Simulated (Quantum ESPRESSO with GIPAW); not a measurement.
# C₅H₄IN: ¹⁵N shift tensor and powder pattern

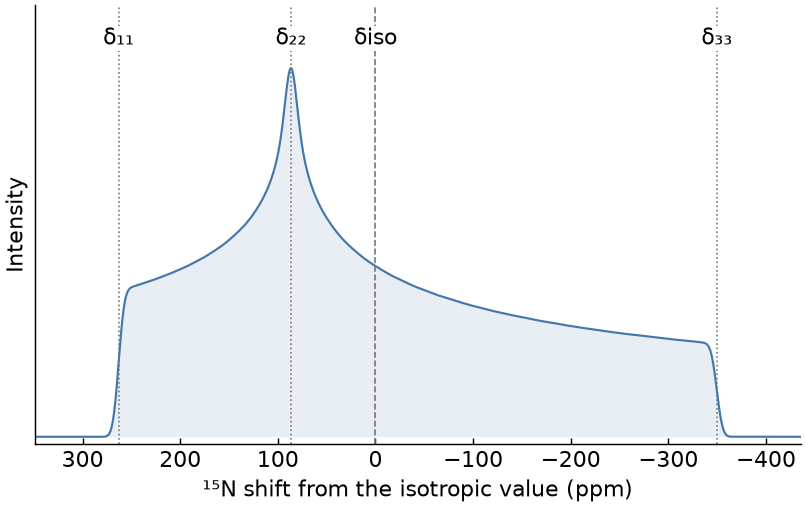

C₅H₄IN (space group Fdd2, No. 43). The magnetic shielding tensors come from a GIPAW calculation (PBEsol, Quantum ESPRESSO), after the atoms had been relaxed in the given cell. The plot shows what the N site would give in a powder that doesn't spin, from the shielding tensor alone; couplings to other nuclei are left out, and 11 ppm of broadening is added. No reference line is used, so all values count from the isotropic shift.

Each N atom has two C at 1.34 Å. The pattern's two ends give δ₁₁ = 263.1 ppm and δ₃₃ = −349.6 ppm, its peak δ₂₂ = 86.5 ppm. The span is 612.7 ppm and the skew 0.42. Fast spinning at the magic angle would gather all this into one line at zero, the mean of the three. Spin–orbit coupling, which iodine would call for, is left out.

The run (Quantum ESPRESSO's gipaw.x, NMR shieldings, PBEsol, H4C5IN, 22 atoms, k-mesh 3×3×3, cutoff 55 Ry) took 14 min on 4 MPI ranks of Arm Neoverse V1, shared host. The earlier runs whose files it reads are not counted.

[This study's Quantum ESPRESSO runs used a patched development version (8.0dev).]
